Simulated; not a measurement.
# Run report: CH$_{4}$FSi (charge +1), single-point calculation

The run: single-point calculation of CH$_{4}$FSi, charge +1. Method and program: RKS PBE-D4/def2-TZVPP.

The geometry comes from this level: PBE0-D4/def2-TZVP.

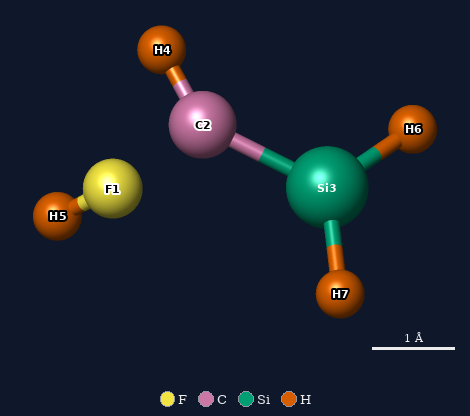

*The input geometry (ball-and-stick view, seen at a tilt; atoms are numbered from 1 in the order of the input).*

### Input
```yaml
crystal:
  periodic: [false, false, false]
  atoms:
    - {symbol: F, position_ang: [-0.334284, -0.738817, -1.392060]}
    - {symbol: C, position_ang: [-0.635132, -0.184011, 0.077768]}
    - {symbol: Si, position_ang: [0.763512, 0.386944, 0.891540]}
    - {symbol: H, position_ang: [-1.671422, -0.446819, 0.224443]}
    - {symbol: H, position_ang: [-0.731638, -0.188488, -2.050114]}
    - {symbol: H, position_ang: [0.527455, 0.867031, 2.259782]}
    - {symbol: H, position_ang: [2.051101, 0.426531, 0.185444]}
basis:
  gaussian: {orbitals: def2-TZVPP}
total_charge: 1
hamiltonian: {xc: pbe, dispersion: d4}
```

Command:
```bash
dft run in.yaml --threads 2 --pin off --events-out ev --progress --plain --max-ram 4352MiB
```

### Output
```
Functional definition: PBE
  name "PBE"
  cite "Perdew, Burke & Ernzerhof, Phys. Rev. Lett. 77, 3865 (1996) doi:10.1103/PhysRevLett.77.3865"
  parent pbe
  parameter kappa = 0.804
  parameter beta = 0.06672455060314922
  exchange = pbe_x(kappa = kappa, mu = beta*pi^2/3)
  correlation = pbe_c(beta = beta)
860 factors; their error is unknown
mean field evaluation 1: about -11662.3202 eV, gradient 9.0e1 eV
mean field evaluation 2: about -11590.6403 eV, gradient 1.9e2 eV
mean field evaluation 4: about -11677.6241 eV, gradient 2.3e1 eV
mean field evaluation 8: about -11678.5443 eV, gradient 4.8e-2 eV
mean field evaluation 16: about -11678.5207 eV, gradient 2.3e-5 eV
mean field -11678.52073157 eV, -429.1777208995 hartree, gradient 2.3e-5 eV, S^2 0.000000; 0 other end points of the search recorded, 0 dependent functions left out
reference -11678.52076811 eV, -429.1777222423 hartree; 16, 16 occupied and 144, 144 virtual orbitals, 860 factors
Total energy: -11678.60232163 eV, -429.1807192789 hartree
```

### Summary

| quantity | value |
| --- | --- |
| outcome | converged |
| total energy | −11678.6023 eV |
| mean-field energy | −11678.5208 eV |
| dispersion energy | −0.0816 eV |
| SCF solution under orbital rotations | stable |
| hardware | 2 threads of Intel Xeon, 31 GiB of memory available, shared host |
| wall time | 0.7 s (CPU time 1.2 s) |
| peak memory | 0.16 GiB |
